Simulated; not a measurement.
# WS₂: electron bands

Tungstenite (WS₂), trigonal, space group R3m (No. 160), with a = 3.131 Å and c = 17.899 Å. These bands were calculated with the r²SCAN functional (a plane-wave cutoff of 500 eV and 12 × 12 × 12 k-points). Dots are the computed points. Zero is the top of the valence band.

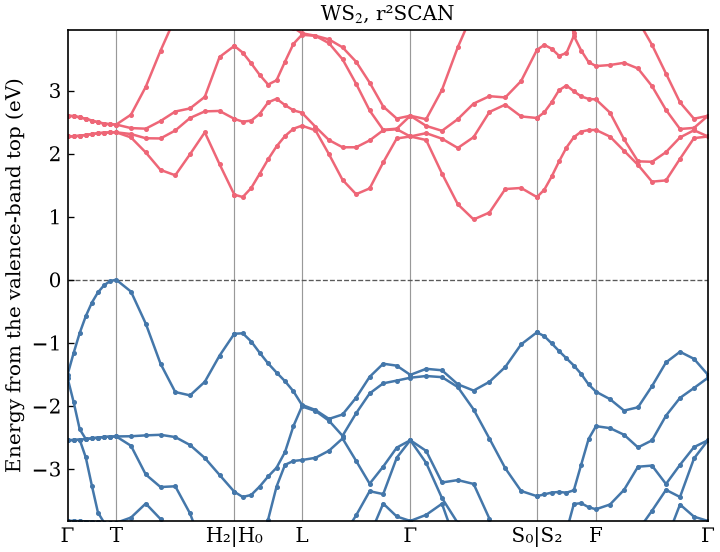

Along this path the valence-band top lies at T and the conduction-band bottom between S₀ and Γ (about 50 % of the way from S₀). That makes an indirect gap of 0.96 eV. Vertical transitions start at 2.14 eV, at S₀. The run leaves out spin–orbit coupling, which for W splits and shifts bands noticeably.

```
point  highest filled (eV)  lowest empty (eV)  difference (eV)
    Γ                −1.51               2.27             3.78
    T                 0.00               2.34             2.34
   H₂                −0.86               1.35             2.21
   H₀                −0.86               1.35             2.21
    L                −1.98               2.44             4.43
   S₀                −0.83               1.31             2.14
   S₂                −0.83               1.31             2.14
    F                −1.77               2.38             4.15
```

What the underlying runs cost (r2SCAN+D4, WS2, 3 atoms, k-mesh 12×12×12, cutoff 500 eV), all on 2 threads of AMD EPYC 9R45 (Zen 5), shared host:

| run | dense mesh | wall time |
| --- | --- | --- |
| SCF | – | 7.1 s |
| SCF, dense-mesh levels and bands, from a saved state | 18×18×18 | 16 s |
